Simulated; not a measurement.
# Si16HCl: single-point calculation

Si16HCl (slab, 18 atoms in the cell), computed with DFT PBE, scalar-relativistic, plane waves, PAW, PAW set soft_1, no spin polarisation.

The structure derives from an entry of the Crystallography Open Database. Figures and captions count atoms from 1; the log counts them from 0 in places.

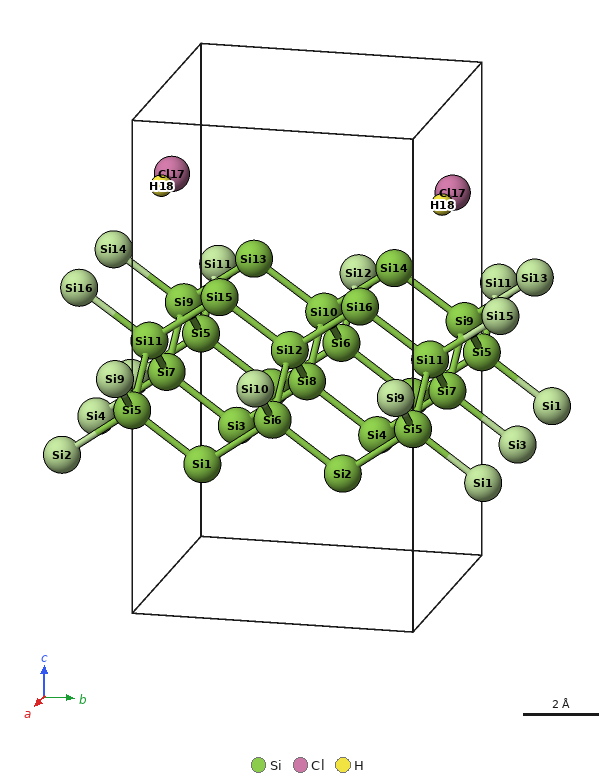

**Figure 1.** The structure (ball-and-stick view of the cell of the calculation, with the vacuum cut short, seen slightly off an axis; neighbours outside the cell are drawn fainter; atoms are numbered from 1 in the order of the input). An atom can appear more than once, as a periodic image. Near neighbours in the periodic cell (some may lie outside the picture): Si has 2 Si at 2.35 to 2.37 Å; Si has 4 Si at 2.35 to 2.39 Å; Cl has 1 H at 1.19 Å; H has 1 Cl at 1.19 Å.

### Summary

| quantity | value |
| --- | --- |
| outcome | converged |
| electrons treated | 72 |
| free energy | −11254.2816 eV |
| work function, top face | 5.10 eV |
| work function, bottom face | 5.28 eV |
| Fermi energy | −2.238 eV |
| gap on the k-point mesh | none (metallic) |
| work function (upper face) | 5.10 eV |
| largest force (length of the vector) | 4.000 eV/Å |
| hardware | 1 thread of Intel Xeon @ 2.50GHz (Skylake/Cascade Lake), 32 GiB of memory available, shared host |
| wall time | 71 s |
| peak memory | 1.3 GiB |

The program warns: the exchange-correlation potential is rough where the density is thin.

### Input
```yaml
crystal:
  lattice:
    - [7.7350711403, 0.0, 0.0]
    - [0.0, 7.7350711403, 0.0]
    - [0.0, 0.0, 22.1115149602]
  atoms:
    - { symbol: Si, position: [0.0, 0.25, 0.1809012185] }
    - { symbol: Si, position: [0.0, 0.75, 0.1809012185] }
    - { symbol: Si, position: [0.5, 0.25, 0.1809012185] }
    - { symbol: Si, position: [0.5, 0.75, 0.1809012185] }
    - { symbol: Si, position: [0.0, 0.0, 0.2427414098] }
    - { symbol: Si, position: [0.0, 0.5, 0.2427414098] }
    - { symbol: Si, position: [0.5, 0.0, 0.2427414098] }
    - { symbol: Si, position: [0.5, 0.5, 0.2427414098] }
    - { symbol: Si, position: [0.25, 0.0, 0.306198533] }
    - { symbol: Si, position: [0.25, 0.5, 0.306198533] }
    - { symbol: Si, position: [0.75, 0.0, 0.306198533] }
    - { symbol: Si, position: [0.75, 0.5, 0.306198533] }
    - { symbol: Si, position: [0.25, 0.25, 0.3668457351] }
    - { symbol: Si, position: [0.25, 0.75, 0.3668457351] }
    - { symbol: Si, position: [0.75, 0.25, 0.3668457351] }
    - { symbol: Si, position: [0.75, 0.75, 0.3668457351] }
    - { symbol: Cl, position: [0.4230776305, 1.0, 0.4844315272] }
    - { symbol: H, position: [0.5769223695, 1.0, 0.4844315272] }
basis:
  ecutwfc: 420
kpoints:
  mp_grid: { grid: [4, 4, 1] }
hamiltonian:
  xc: pbe
  pseudopotentials: { kind: paw, paw: { folder: soft_1 } }
scf:
  occupations: { method: gaussian, width: 0.05 }
output:
  forces: true
  eigenvalues: true
  write_density: true
  write_potential: true
  elf: true
  volumetric_format: npy
efield:
  axis: 3
  dipole_correction: true
  ramp_width: 0.04
```

Command:
```bash
dft run input.yaml --threads 1 --pin off --max-ram 3072MiB --backend cpu --events-out ev --progress --plain --runs-dir out
```

### The program's output
```
Engine: dft, x86_64-unknown-linux-gnu
Pseudopotentials: kind: paw
Pseudopotential: Si, paw, valence charge 4, recommended cutoff 420 eV (normal), [file]
Pseudopotential: Cl, paw, valence charge 7, recommended cutoff 420 eV (normal), [file]
Pseudopotential: H, paw, valence charge 1, recommended cutoff 420 eV (normal), [file]
Functional definition: PBE
  parameter kappa = 0.804
  parameter beta = 0.06672455060314922
  exchange = pbe_x(kappa = kappa, mu = beta*pi^2/3)
  correlation = pbe_c(beta = beta)
Crystal: 18 atoms, lattice volume = 1322.961 Å³
Basis set: ecut = 420 eV, 25797 PW (Γ), exchange–correlation on 108×108×300 points (8 copies of the dense FFT grid, shifted against one another)
Bands: 54, of which v1, the nominal top of the filled ones, is band 36 counted from 1 (35 counted from 0)
Symmetry: 2 space group operations
Space group: Pm (ITA 6), of the structure as read, at distance tolerance 1.1e-4 Å
k-points: 9 of 16 (time reversal used)
Non-local potential: Si, projectors of the file, l = 0: 2, l = 1: 2, l = 2: 1
Non-local potential: Cl, projectors of the file, l = 0: 2, l = 1: 2, l = 2: 1
Non-local potential: H, projectors of the file, l = 0: 2, l = 1: 1
PAW form: soft (Blöchl's): semilocal exchange-correlation on the pseudo side does not see the compensation charge
PAW one-centre angular grid: Si, 110 points (default); XC on 64 Gauss nodes
PAW one-centre angular grid: Cl, 110 points (default); XC on 64 Gauss nodes
PAW one-centre angular grid: H, 110 points (default); XC on 64 Gauss nodes
Initial wavefunctions: pseudopotential atomic-orbital guess
Functional: x = pbe(κ = 0.804, μ = 0.2195149727645171), c = pbe(β = 0.06672455060314922)
SCF iter   1: F=—  HF=-11256.540458 eV  |F-HF|=—  |Δ(HF+E_count)|=         —  Δρ=2.15e-2  dr2=9.38e0  ethr=3.10e-3  p=-0.000 e·Å  D=-9.62e-8 V/Å  ΔV_dip=0.00 eV  dr2_dipole=3.36e-3  V_vac-E_F(+/−)=6.14/6.14 eV  ⟨swp⟩=9.6  Hψ=3182  notcnv=0  defer=22
efield: sawtooth ramp at fractional position 0.8127 (placed from the atoms, in the widest stretch of the axis that holds none; the zero of the levels goes with the place), width 0.0400; the density the first Hamiltonian is built on has a dipole p = -0.000 e·Å; the dipole correction subtracts the counter field D = -9.62e-8 V/Å, which shifts the + side's vacuum level by +0.00 eV against the − side's; the planar-averaged density in the ramp window peaks in size at 4.1e-7 e/Å³
preconditioner: auto → LDOS  [metal: Δε(μ)=0.010 eV  Ē_g=6.914 eV  σ=0.050 eV  W_gap=0.12  n_scr=102 (ndim 8)  ℏωp=8.5 eV  f_vac=0.575  D(μ)=16.78/eV (n_scr^D=74)  β→1.0]
SCF iter   2: F=—  HF=-11254.498880 eV  |F-HF|=—  |Δ(HF+E_count)|=    2.04e0  Δρ=5.98e-3  dr2=1.54e0  ethr=3.10e-3  p=0.129 e·Å  D=1.76e-2 V/Å  ΔV_dip=-0.39 eV  dr2_dipole=8.04e-4  V_vac-E_F(+/−)=5.21/5.60 eV  ⟨swp⟩=3.0  Hψ=1018  notcnv=0  defer=96
SCF iter   3: F=—  HF=-11254.362479 eV  |F-HF|=—  |Δ(HF+E_count)|=   1.36e-1  Δρ=3.49e-3  dr2=2.60e-1  ethr=2.13e-3  p=0.023 e·Å  D=3.21e-3 V/Å  ΔV_dip=-0.07 eV  dr2_dipole=2.29e-3  V_vac-E_F(+/−)=5.28/5.35 eV  ⟨swp⟩=3.0  Hψ=1090  notcnv=0  defer=96
SCF iter   4: F=—  HF=-11254.294713 eV  |F-HF|=—  |Δ(HF+E_count)|=   6.78e-2  Δρ=1.51e-3  dr2=5.01e-2  ethr=3.61e-4  p=0.064 e·Å  D=8.72e-3 V/Å  ΔV_dip=-0.19 eV  dr2_dipole=1.93e-4  V_vac-E_F(+/−)=5.11/5.30 eV  ⟨swp⟩=3.2  Hψ=1186  notcnv=0  defer=97
SCF iter   5: F=—  HF=-11254.281057 eV  |F-HF|=—  |Δ(HF+E_count)|=   1.37e-2  Δρ=2.99e-4  dr2=1.99e-3  ethr=6.96e-5  p=0.062 e·Å  D=8.44e-3 V/Å  ΔV_dip=-0.19 eV  dr2_dipole=8.89e-6  V_vac-E_F(+/−)=5.10/5.29 eV  ⟨swp⟩=3.0  Hψ=672  notcnv=0  defer=98
SCF iter   6: F=—  HF=-11254.281402 eV  |F-HF|=—  |Δ(HF+E_count)|=   3.45e-4  Δρ=8.17e-5  dr2=1.37e-4  ethr=2.76e-6  p=0.059 e·Å  D=8.03e-3 V/Å  ΔV_dip=-0.18 eV  dr2_dipole=1.60e-6  V_vac-E_F(+/−)=5.11/5.29 eV  ⟨swp⟩=2.3  Hψ=706  notcnv=0  defer=98
SCF iter   7: F=—  HF=-11254.281490 eV  |F-HF|=—  |Δ(HF+E_count)|=   8.82e-5  Δρ=2.91e-5  dr2=1.80e-5  ethr=1.91e-7  p=0.060 e·Å  D=8.25e-3 V/Å  ΔV_dip=-0.18 eV  dr2_dipole=3.19e-7  V_vac-E_F(+/−)=5.10/5.28 eV  ⟨swp⟩=2.2  Hψ=726  notcnv=0  defer=98
SCF iter   8: F=—  HF=-11254.281569 eV  |F-HF|=—  |Δ(HF+E_count)|=   7.82e-5  Δρ=1.10e-5  dr2=2.37e-6  ethr=2.50e-8  p=0.060 e·Å  D=8.19e-3 V/Å  ΔV_dip=-0.18 eV  dr2_dipole=1.35e-8  V_vac-E_F(+/−)=5.10/5.28 eV  ⟨swp⟩=2.4  Hψ=817  notcnv=0  defer=98
SCF iter   9: F=—  HF=-11254.281570 eV  |F-HF|=—  |Δ(HF+E_count)|=   1.82e-6  Δρ=2.46e-6  dr2=1.04e-7  ethr=3.29e-9  p=0.060 e·Å  D=8.21e-3 V/Å  ΔV_dip=-0.18 eV  dr2_dipole=1.87e-9  V_vac-E_F(+/−)=5.10/5.28 eV  ⟨swp⟩=2.1  Hψ=701  notcnv=0  defer=98
SCF iter  10: F=-11254.281571 eV  HF=-11254.281571 eV  |F-HF|=4.95e-8  |Δ(HF+E_count)|=   2.58e-7  Δρ=7.29e-7  dr2=1.04e-8  ethr=1.39e-10  p=0.060 e·Å  D=8.21e-3 V/Å  ΔV_dip=-0.18 eV  dr2_dipole=4.10e-12  V_vac-E_F(+/−)=5.10/5.28 eV  ⟨swp⟩=26.0  Hψ=5493  notcnv=0
SCF 1 converged in 10 iterations: F = -11254.281571 eV  dr2 = 1.04e-8
  greatest PAW one-centre occupation: 0.906 electrons in one spin orbital (limit 2), on the Cl atom at site 16 (counted from 0), in its partial waves of l = 0
```

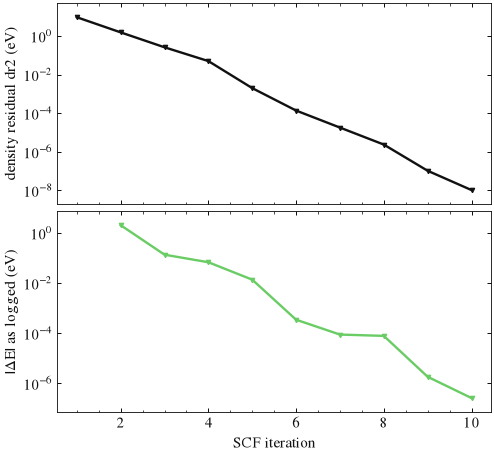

**Figure 2.** Convergence of the self-consistent field: density residual dr2 and size of the energy change against the SCF iteration. The residual falls at every step.

```
WARN: The output density's exchange-correlation potential varies sharply where the density is thin. Do not read a vacuum level from v_tot or v_xc, or from such a field of the output density. On a cell that repeats whose density bears no net charge and no dipole along the vacuum's axis use v_es (v_loc + v_h of the components); under efield.dipole_correction with no amplitude use v_es + v_field, which holds any external_charges[].barrier, or the levels of the report's work_function block, which leave it out; under a non-zero efield.amplitude the vacuum is tilted and has no level; on a cell that repeats and bears such a dipole with no correction it is tilted too, and efield.dipole_correction with no amplitude gives each side of its ramp a level where efield: is served; in a cell that repeats whose density bears a net charge (total_charge, or a fill off its count) it is curved and has none; of a slab under crystal.periodic whose density bears no net charge use v_es, which has a level on each side, short of where the two are joined; of another it falls or rises all the way out and has none; of a slab beside external_charges read slab_vacuum_level instead, which it has where they leave it neutral. The grid or the basis barely resolves most such structure, and the values can differ between equally converged runs; as a rule a tighter scf.convergence.dr2_threshold does not remove it. Where the density itself ripples (under the LDA too) a higher basis.ecutwfc lessens it. The files hold the spikes' plane waves up to the density's cutoff. Files: v_tot_of_output_density and the like, and their columns of v_z.tsv (output.write_potential); v_xc_of_output_density and the like, and their columns of v_comp_z.tsv (output.write_potential_components). Measured: with its Gaussian average of σ = 0.25 Å subtracted twice, the exchange-correlation potential is over 0.1 eV at 9 of the grid points where the equally averaged density (valence and model cores) is under 1e-3 e/Å³, and 0.124 eV at the most among them, at an averaged density of 9.4e-4 e/Å³. The input density's (outcome.potential() and, of a run that writes arrays, v_tot and v_xc) is over 0.1 eV, so measured, at 9 points of its own thin density, 0.124 eV at the most. See output.write_potential in the manual, Limitations
SCF converged after 10 iterations
Free energy (F): -11254.281571 eV
Harris-Foulkes:  -11254.281571 eV  (|F-HF|=4.95e-8)
Internal energy: -11254.271082 eV  (E = F + TS)
E sigma→0 (E₀):  -11254.276326 eV
Entropy (-TS):   -0.010489 eV (-0.583 meV/atom)
Fermi energy:    -2.238317 eV
Dipole field:    D = 0.008210 V/Å  (p = 0.060028 e·Å, saw-weighted, corrected)
Work function:   Φ+ = 5.1018 eV   Φ− = 5.2834 eV
Levels:          The Fermi level and band energies are counted from a zero that moves with the ramp; work functions are not
--- Per-component energies (eV) ---
  E_band       = -494.896989
  E_kinetic    = 777.580816
  E_local      = -14254.243094  (includes V_loc(G=0)·N_el)
  E_nonlocal   = 396.282978
  E_hartree    = 6734.849507
  E_xc         = -998.763627
  E_vxc        = -862.317665  (∫ρ·V_xc dr)
  E_paw        = -8837.741498  (= ΣΔE_a)
  E_vpaw       = -22.355816  (= ΣTr[D̂ρ^β])
  E_aug_tail   = -0.000267  (compensation charges beyond the density's cutoff)
  E_efield     = 0.000246  (sawtooth field / dipole correction)
  E_vefield    = 0.459720  (∫n·V_field dr)
  E_ewald      = 4927.763857
  E_smearing   = -0.010489  (= −TS)
  E_closure    = -0.000000  (closes the sum)
  Σ components = -11254.281571   (vs F -11254.281571, Δ=0.00e0)
--- Forces (eV/Å), atoms counted from 1 ---
  atom   1  Si     0.00441966     0.00551533     0.16344221
  atom   2  Si     0.00441966    -0.00551533     0.16344221
  atom   3  Si    -0.01310467    -0.00549255     0.17336364
  atom   4  Si    -0.01310467     0.00549255     0.17336364
  atom   5  Si     0.02751792     0.00000000    -0.21072424
  atom   6  Si    -0.01928622     0.00000000    -0.24278450
  atom   7  Si    -0.00011092     0.00000000    -0.24664379
  atom   8  Si     0.01706636     0.00000000    -0.23163584
  atom   9  Si     0.03178716     0.00000000     0.07745176
  atom  10  Si     0.07376308     0.00000000     0.04731334
  atom  11  Si    -0.00660969     0.00000000     0.05451690
  atom  12  Si    -0.00830202     0.00000000     0.07099817
  atom  13  Si    -0.12344684     0.03308259    -0.09906068
  atom  14  Si    -0.12344684    -0.03308259    -0.09906068
  atom  15  Si     0.04294551     0.01857336    -0.01645227
  atom  16  Si     0.04294551    -0.01857336    -0.01645227
  atom  17  Cl    -3.93748896     0.00000000     0.25843423
  atom  18  H      4.00003878     0.00000000    -0.01950507
  max |Σ_I F_I| component: 6.74e-6 eV/Å
--- Band table (eV; the first three rows and the last of 9) ---
  k-point 0: bands = ["-19.0285", "-13.0450", "-11.6444", "-11.4561", "-11.3798", "-10.9041", "-9.8104", "-9.6906", "-9.6312", "-9.4375", "-9.0522", "-8.8933", "-8.8129", "-8.0967", "-7.6716", "-7.3171", "-7.2849", "-5.6428", "-5.5854", "-5.1422", "-5.1251", "-4.4172", "-4.1886", "-4.0773", "-3.9921", "-3.8527", "-3.6471", "-3.5978", "-3.4960", "-3.4672", "-3.2057", "-3.2056", "-3.0923", "-2.8088", "-2.2509", "-2.1486", "-2.1182", "-1.8448", "-1.4659", "-1.4299", "-0.9447", "-0.4932", "-0.3111", "-0.1079", "0.2227", "0.4255", "0.4548", "0.4898", "0.5247", "0.6064", "0.6501", "1.0002", "1.3781", "2.0450"]
  k-point 1: bands = ["-19.0285", "-12.9170", "-12.0063", "-11.3191", "-11.2434", "-10.7622", "-10.2723", "-10.2033", "-9.6703", "-9.4399", "-9.2762", "-8.1879", "-8.1332", "-7.7958", "-7.2983", "-7.2727", "-7.2321", "-5.7058", "-5.5774", "-5.3112", "-5.2860", "-4.9515", "-4.7780", "-4.3935", "-4.2463", "-4.1814", "-3.9026", "-3.3581", "-3.2887", "-3.1976", "-3.1655", "-3.0594", "-3.0428", "-3.0232", "-2.4903", "-2.4242", "-2.3839", "-1.7862", "-1.6315", "-1.5994", "-0.8217", "-0.2510", "0.0544", "0.1320", "0.2813", "0.5065", "0.8991", "0.9740", "1.0032", "1.4323", "1.5723", "1.6109", "1.6183", "1.6491"]
  k-point 2: bands = ["-19.0285", "-12.5475", "-12.5461", "-10.9201", "-10.9085", "-10.8405", "-10.8404", "-10.3447", "-10.3376", "-9.4411", "-8.3646", "-8.3617", "-7.4506", "-7.4405", "-7.4361", "-7.4358", "-5.8943", "-5.8360", "-5.7676", "-5.5279", "-5.2483", "-5.2050", "-5.1738", "-5.1527", "-5.1190", "-5.0453", "-3.6595", "-3.6594", "-2.9210", "-2.9038", "-2.8894", "-2.8885", "-2.8649", "-2.7820", "-2.3473", "-2.3265", "-2.2292", "-2.2176", "-2.2076", "-2.1977", "-0.4662", "-0.4634", "0.0561", "0.0647", "0.5746", "0.5764", "1.1374", "1.2406", "1.7522", "1.7580", "1.7922", "1.8284", "2.1325", "2.1330"]
  k-point 8: bands = ["-19.0285", "-12.0690", "-12.0680", "-12.0615", "-12.0584", "-10.2746", "-10.2572", "-10.2513", "-10.2452", "-9.4344", "-8.0374", "-8.0296", "-8.0211", "-8.0171", "-6.3635", "-6.3496", "-6.3315", "-6.3290", "-5.7289", "-5.5370", "-5.1452", "-5.1428", "-5.1368", "-5.1017", "-5.0721", "-5.0678", "-5.0518", "-4.9374", "-2.7894", "-2.7852", "-2.7531", "-2.7496", "-2.5546", "-2.5484", "-2.5013", "-2.4572", "-1.6598", "-1.6514", "-1.6468", "-1.6408", "-1.2979", "-1.2958", "-1.2937", "-1.2915", "1.5695", "1.7312", "1.7408", "1.7955", "2.2206", "2.2577", "2.2625", "2.2940", "2.3279", "2.3485"]
```

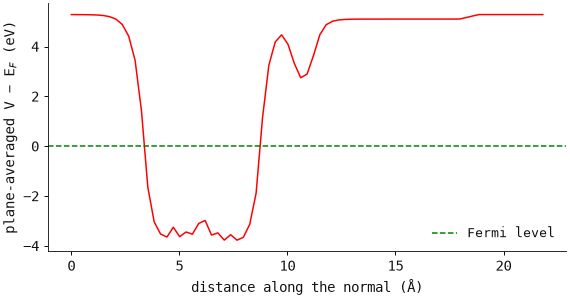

**Figure 3.** Plane average of the electrostatic potential energy of an electron across the cell, from the Fermi level. The vacuum level lies 5.10 eV above the Fermi level on the upper side and 5.28 eV on the lower.

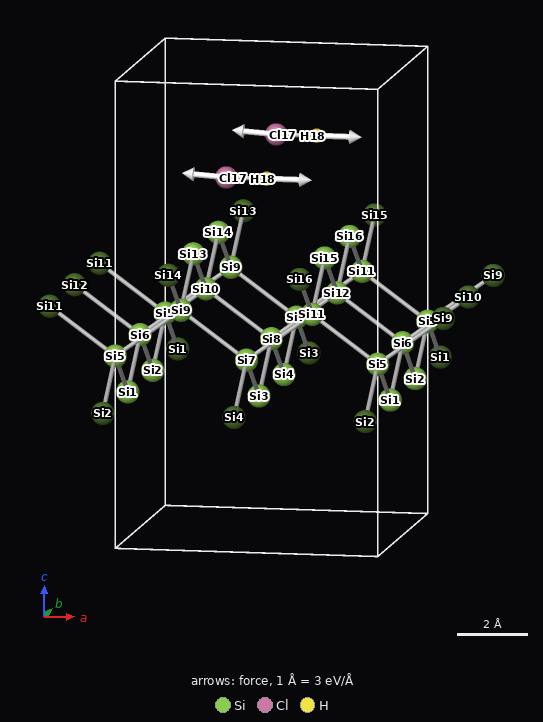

**Figure 4.** Forces on the atoms as white arrows (ball-and-stick view of the cell of the calculation, with the vacuum cut short, seen slightly off an axis; neighbours outside the cell are drawn fainter; atoms are numbered from 1 in the order of the input); the smallest are left out. The largest act on H18 (4.00 eV/Å); Cl17 (3.95 eV/Å). The geometry is not a stationary point of this energy.

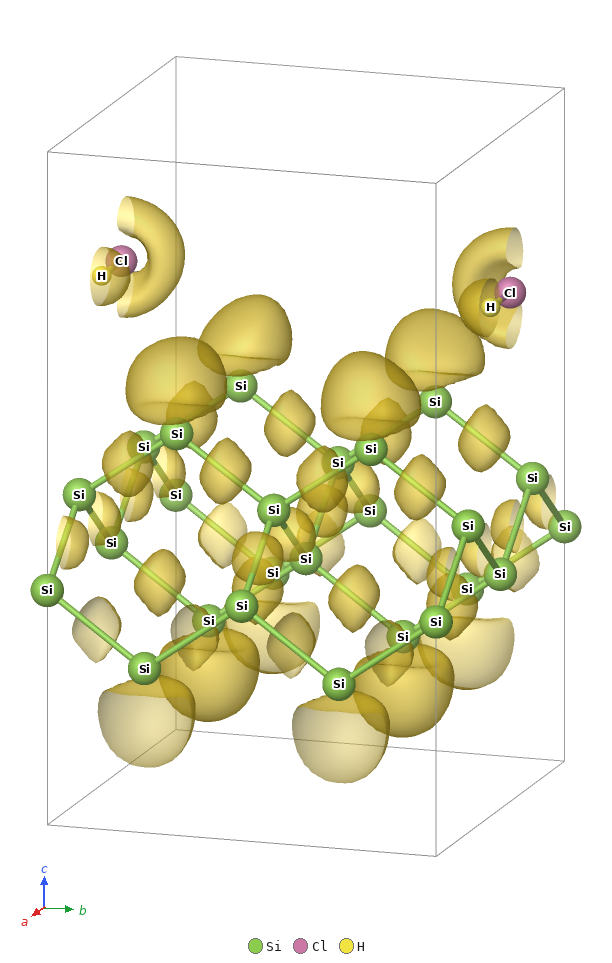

**Figure 5.** Isosurface of the ELF at 0.85 (yellow), seen slightly off an axis. Only the valence region is drawn (cores and ρ < 0.01 e/Å³ removed). Sticks mark near contacts. Values along the shortest contacts: Cl–H (1.19 Å): the ELF climbs to about 1 towards the hydrogen, as it does in any bond to H; a covalent bond by its length. Si–Si (2.35 Å): the ELF peaks at about 0.95 between the atoms (localised, shared-pair bonding). Core electrons are frozen (PAW), so the fields are smoothed inside the atomic spheres.

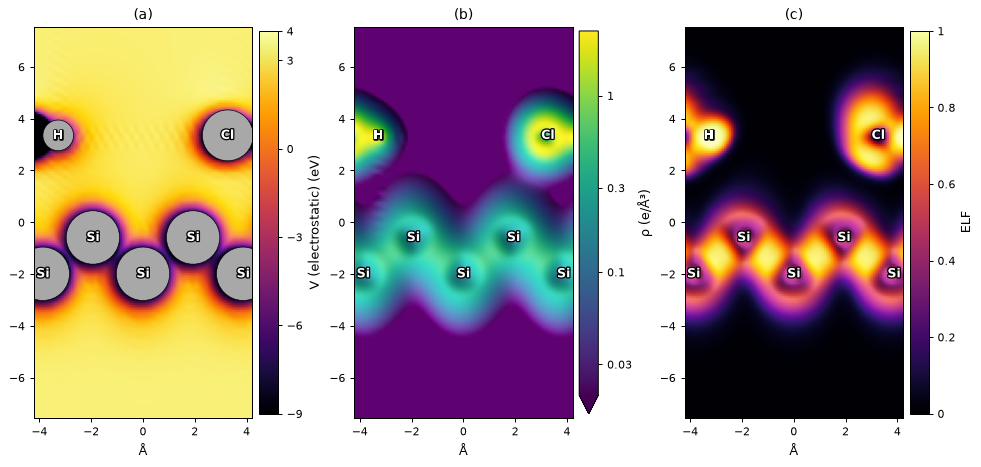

**Figure 6.** (a) electrostatic potential (local pseudopotential plus Hartree) felt by an electron; (b) valence electron density; (c) ELF on the (010) plane of the calculation cell, a cut from vacuum to vacuum. Grey discs, where drawn, cover atomic cores. Atoms in the plane: Si, Cl and H. The density dies away to nearly zero in the vacuum.
